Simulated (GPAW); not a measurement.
Consider Rb2GeF6 (Fm-3m).

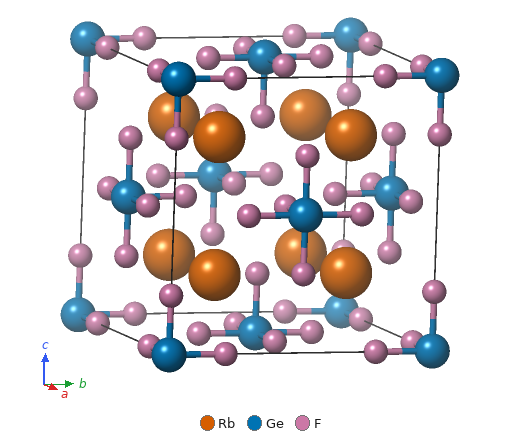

The structure (rubidium orange, germanium blue, fluorine pink). Some periodic images of atoms are drawn too.

```xyz
9
Lattice="0.0000 4.2213 4.2213 4.2213 0.0000 4.2213 4.2213 4.2213 0.0000" Properties=species:S:1:pos:R:3 pbc="T T T"
Rb    2.1107    2.1107    2.1107
Rb    6.3320    6.3320    6.3320
Ge    0.0000    0.0000    0.0000
F     1.8114    4.2213    4.2213
F     6.6313    4.2213    4.2213
F     4.2213    4.2213    1.8114
F     4.2213    1.8114    4.2213
F     4.2213    6.6313    4.2213
F     4.2213    4.2213    6.6313
```

Absorber: atom 3, with 6 F at 1.81 Å (octahedral, site symmetry m-3m). Method: GPAW, LDA, full core hole (charged cell), 9-atom cell with 6.0 Å between holes, 4×4×4 k points, dipole transitions, Gaussian full width 1.96 eV up to 4 eV, rising linearly to 3.5 eV at 25 eV.

Q: What does the Ge K edge look like?

Main maxima up to 30 eV above the zero (height): 5.8 eV (4.50) and 24.0 eV (0.52). A K edge sees empty p states on the absorber. 

The Ge K spectrum (energy from the lowest empty level; intensity scaled to a mean of 1 over the first 20 eV):

| E (eV) | intensity |
| --- | --- |
| -2.0 | 0.00 |
| -0.5 | 0.00 |
| 1.0 | 0.00 |
| 2.5 | 0.03 |
| 4.0 | 1.04 |
| 5.5 | 4.33 |
| 7.0 | 2.99 |
| 8.5 | 1.83 |
| 10.0 | 0.91 |
| 11.5 | 0.27 |
| 13.0 | 0.23 |
| 14.5 | 0.31 |
| 16.0 | 0.36 |
| 17.5 | 0.40 |
| 19.0 | 0.44 |
| 20.5 | 0.40 |
| 22.0 | 0.41 |
| 23.5 | 0.50 |
| 25.0 | 0.49 |
| 26.5 | 0.44 |
| 28.0 | 0.46 |
| 29.5 | 0.48 |
| 31.0 | 0.47 |

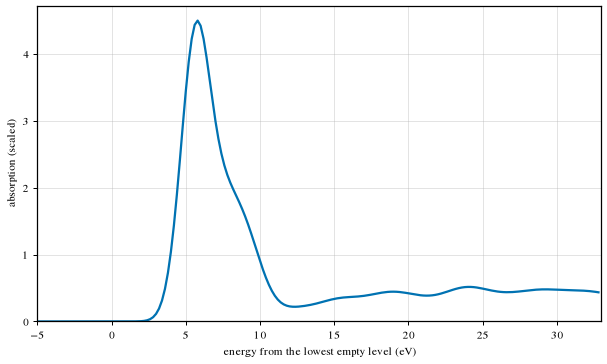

The Ge K edge.

The script folds with a Gaussian, whereas the core hole's own line is a Lorentzian, so the onset is too steep and the first peak too high. The holes are only 6.0 Å apart, so the shape is probably not converged with cell size; no larger cell was run here. The mesh is coarse (0.32 Å⁻¹ between points), so small maxima may be mesh ripples. The structure is a computed Materials Project entry and may be a hypothetical form.

What the underlying runs cost (GPAW, LDA, Rb2GeF6, 9 atoms, cutoff 500 eV), all on 4 MPI ranks of Intel Xeon 6975P-C (Granite Rapids), shared host:

| run | k-mesh | spectrum's k-mesh | empty bands | core hole | wall time |
| --- | --- | --- | --- | --- | --- |
| SCF | 5×5×5 | – | – | – | 7.3 s |
| core-level spectrum | 4×4×4 | 4×4×4 | 92 | FCH | 13 s |

[Banner, clock and machine lines of the logs are left out without a mark of their own.]

[Logs are printed without paths, hosts, clocks, repeated set-up lines and the standing remarks that a program may print on its own settings, such as how far it seeks lower states.]

[Hosts, paths, dates, database ids (printed as entryN), source tags and the programs' standing remarks are cut or masked in the printed files.]

[Lists of maxima count a maximum above −3 eV only where it reaches 4 % of the highest in the window and stands out from its surroundings by 2 % of it (1.5 % where it reaches 55 %); shoulders and weaker maxima are passed over, and of the rest the first, up to two pre-edge ones and the few strongest are named.]
